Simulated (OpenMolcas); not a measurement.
# Multiconfigurational calculation, with input and output: Ni²⁺

System: Ni²⁺, among 6 point charges of −1.1 e at 1.82 Å, trigonal antiprism (D3d), axial distortion 1.06, whose field is part of the energies.
Method: state-averaged SS-CASPT2, IPEA shift 0.25, imaginary shift 0.1 hartree, closed shells 3s 3p correlated, active space 8 electrons in the shell 3d, basis ANO-RCC-VTZP, DKH2 scalar Hamiltonian, spin-orbit coupling by RASSI with atomic mean-field integrals (OpenMolcas).

### Input
```
&GATEWAY
Coord
1

Ni 0.0 0.0 0.0
Basis=ANO-RCC-VTZP
Group=XYZ
NoMove
AngMom=0.0 0.0 0.0
AMFI
XField
3 Angstrom 0
0.000000 1.543780 0.963921 -1.100000
1.336953 -0.771890 0.963921 -1.100000
1.336953 0.771890 -0.963921 -1.100000
&SEWARD
&RASSCF
FileOrb=start.orb
Symmetry=1
Spin=3
nActEl=8 0 0
Inactive=3 6
Ras2=5 0
CIRoot=10 10 1
SDav=10
CIMx=300
Iter=120 100
PrWF=0.3
OrbListing=Nothing
MaxOrb=0
>>> COPY $Project.JobIph JOB001
&RASSCF
FileOrb=start.orb
Symmetry=1
Spin=1
nActEl=8 0 0
Inactive=3 6
Ras2=5 0
CIRoot=15 15 1
SDav=15
CIMx=300
Iter=120 100
PrWF=0.3
OrbListing=Nothing
MaxOrb=0
>>> COPY $Project.JobIph JOB002
&RASSI
NrOfJobIphs=2 10 15
1 2 3 4 5 6 7 8 9 10
1 2 3 4 5 6 7 8 9 10 11 12 13 14 15
IphNames
JOB001
JOB002
EJob
SpinOrbit
DIPRint=1.0
SOCoupling=1000.0
Subsets=2
Property=9
'ANGMOM' 1 'ANGMOM' 2 'ANGMOM' 3 'MLTPL  1' 1 'MLTPL  1' 2 'MLTPL  1' 3
'AMFI' 1 'AMFI' 2 'AMFI' 3
SOProperty=3
'ANGMOM' 1 'ANGMOM' 2 'ANGMOM' 3
>>> COPY JOB001 $Project.JobIph
&CASPT2
Multistate=10 1 2 3 4 5 6 7 8 9 10
NoMult
Frozen=2 3
IPEA=0.25
Imaginary=0.1
MaxIter=60
WThr=0.0 0.3 0.05
PrWF=0.5
NoMix
>>> COPY JOB002 $Project.JobIph
&CASPT2
Multistate=15 1 2 3 4 5 6 7 8 9 10 11 12 13 14 15
NoMult
Frozen=2 3
IPEA=0.25
Imaginary=0.1
MaxIter=60
WThr=0.0 0.3 0.05
PrWF=0.5
NoMix
```

The file start.orb holds starting orbitals from an earlier step. A driver script formed the levels outside the program, from RASSI's spin-orbit matrix and the CASPT2 energies (for multi-state variants, the effective Hamiltonian), averaged over the components of each term or state. The log and the time are those of the CASPT2 step.

Command:
```bash
OMP_NUM_THREADS=1 MOLCAS_MEM=1689 MOLCAS_PROJECT=a pymolcas a.inp > a.log  # once for each step of the input, in one work folder
```

### The program's output (extracts)
```
--- CASPT2 ---
Orbital specifications:
      -----------------------

      Symmetry species                           1   2
                                                ag  au
      Frozen orbitals                            2   3
      Inactive orbitals                          1   3
      Active orbitals                            5   0
      Secondary orbitals                        22  23
      Deleted orbitals                           0   0
      Number of basis functions                 30  29
Type of calculation                        SS-CASPT2
      Fock operator                              state-specific
      IPEA shift                                 0.25
      Real shift                                 0.00
      Imaginary shift                            0.10
      The input orbitals will be transformed to quasi-canonical
Reference energy:       -1522.0740704103
      E2 (Non-variational):      -0.6338379833
      Shift correction:          -0.0001255505
      E2 (Variational):          -0.6339635339
      Total energy:           -1522.7080339441
      Residual norm:              0.0000002419
      Reference weight:           0.93346
      Contributions to the CASPT2 correlation energy
      Active & Virtual Only:         -0.2723877288
      One Inactive Excited:          -0.2740203685
      Two Inactive Excited:          -0.0874298860
Reference energy:       -1522.0618235037
      E2 (Non-variational):      -0.6361895924
      Shift correction:          -0.0001304879
      E2 (Variational):          -0.6363200803
      Total energy:           -1522.6981435840
      Residual norm:              0.0000002642
      Reference weight:           0.93249
      Contributions to the CASPT2 correlation energy
      Active & Virtual Only:         -0.2740047916
      One Inactive Excited:          -0.2746320459
      Two Inactive Excited:          -0.0875527549
::    CASPT2 Root  1     Total energy:  -1522.70803394
::    CASPT2 Root  2     Total energy:  -1522.69814358
::    CASPT2 Root  3     Total energy:  -1522.69387816
::    CASPT2 Root  4     Total energy:  -1522.69373757
::    CASPT2 Root  5     Total energy:  -1522.67991890
::    CASPT2 Root  6     Total energy:  -1522.67982332
::    CASPT2 Root  7     Total energy:  -1522.67671061
::    CASPT2 Root  8     Total energy:  -1522.62471774
::    CASPT2 Root  9     Total energy:  -1522.61319672
::    CASPT2 Root 10     Total energy:  -1522.61315786
--- CASPT2 ---
Orbital specifications:
      -----------------------

      Symmetry species                           1   2
                                                ag  au
      Frozen orbitals                            2   3
      Inactive orbitals                          1   3
      Active orbitals                            5   0
      Secondary orbitals                        22  23
      Deleted orbitals                           0   0
      Number of basis functions                 30  29
Type of calculation                        SS-CASPT2
      Fock operator                              state-specific
      IPEA shift                                 0.25
      Real shift                                 0.00
      Imaginary shift                            0.10
      The input orbitals will be transformed to quasi-canonical
Reference energy:       -1521.9903127470
      E2 (Non-variational):      -0.6515299084
      Shift correction:          -0.0001331019
      E2 (Variational):          -0.6516630104
      Total energy:           -1522.6419757574
      Residual norm:              0.0000002237
      Reference weight:           0.93030
      Contributions to the CASPT2 correlation energy
      Active & Virtual Only:         -0.2818979894
      One Inactive Excited:          -0.2749780710
      Two Inactive Excited:          -0.0946538480
Reference energy:       -1521.9903127452
      E2 (Non-variational):      -0.6514069174
      Shift correction:          -0.0001331549
      E2 (Variational):          -0.6515400723
      Total energy:           -1522.6418528175
      Residual norm:              0.0000002266
      Reference weight:           0.93031
      Contributions to the CASPT2 correlation energy
      Active & Virtual Only:         -0.2818398088
      One Inactive Excited:          -0.2749253713
      Two Inactive Excited:          -0.0946417374
::    CASPT2 Root  1     Total energy:  -1522.64197576
::    CASPT2 Root  2     Total energy:  -1522.64185282
::    CASPT2 Root  3     Total energy:  -1522.63508983
::    CASPT2 Root  4     Total energy:  -1522.62932376
::    CASPT2 Root  5     Total energy:  -1522.62940655
::    CASPT2 Root  6     Total energy:  -1522.59499607
::    CASPT2 Root  7     Total energy:  -1522.59507238
::    CASPT2 Root  8     Total energy:  -1522.59938578
::    CASPT2 Root  9     Total energy:  -1522.59665514
::    CASPT2 Root 10     Total energy:  -1522.58890294
::    CASPT2 Root 11     Total energy:  -1522.58904314
::    CASPT2 Root 12     Total energy:  -1522.57742991
::    CASPT2 Root 13     Total energy:  -1522.57765585
::    CASPT2 Root 14     Total energy:  -1522.57524321
::    CASPT2 Root 15     Total energy:  -1522.45377748
```

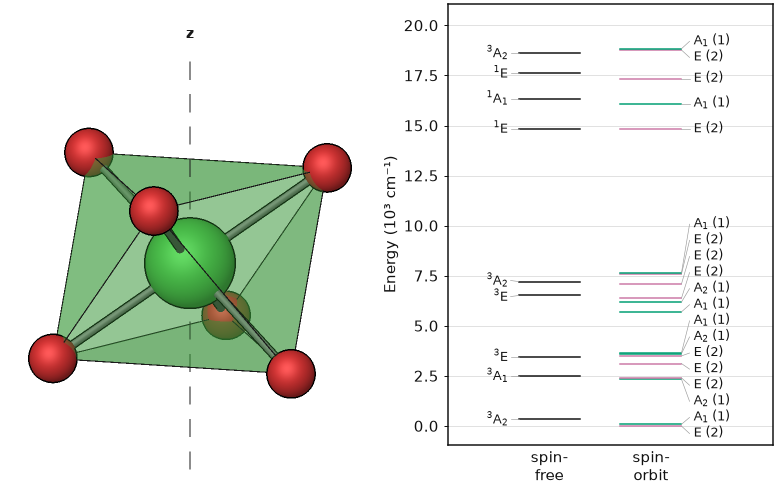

Ni²⁺ (3d⁸) among 6 point charges of −1.1 e at 1.82 Å, arranged as: trigonal antiprism (D3d), axial distortion 1.06, with its levels. Labels give the representation in O, Td, D4 or D3 as the site allows (double group for half-integer spin) where it could be assigned and, in brackets, the degeneracy; spin-free states, where drawn, share the zero of the spin-orbit levels. The ground level is E, doubly degenerate, 100 % from states of spin multiplicity 3. Its principal g values are 0.00, 0.00 and 6.23, easy-axis. The next level lies at 84 cm⁻¹ (A₁). The lowest spin-free state is ³A₂, from the free-ion F term; of the same spin there follow at 2,170 cm⁻¹ (³A₁), 3,120 cm⁻¹ (³E) and 6,180 cm⁻¹ (³E) above it.

### Summary

- outcome: converged
- energy of the lowest spin-free term: −1522.70803 hartree
- energy of the lowest spin-orbit level: −1522.70956 hartree
- CASPT2 correlation energy: −0.6340 hartree
- largest spread among components of a term: 49.6 cm⁻¹
- lowest reference weight: 0.925
- hardware: 1 thread of Intel Xeon @ 2.50GHz (Skylake/Cascade Lake), 64 GiB of memory available, shared host
- wall time: 4.6 s
- peak memory: 0.35 GiB

### Remarks

Limits: point charges lack covalency, field too small at true ligand charges.
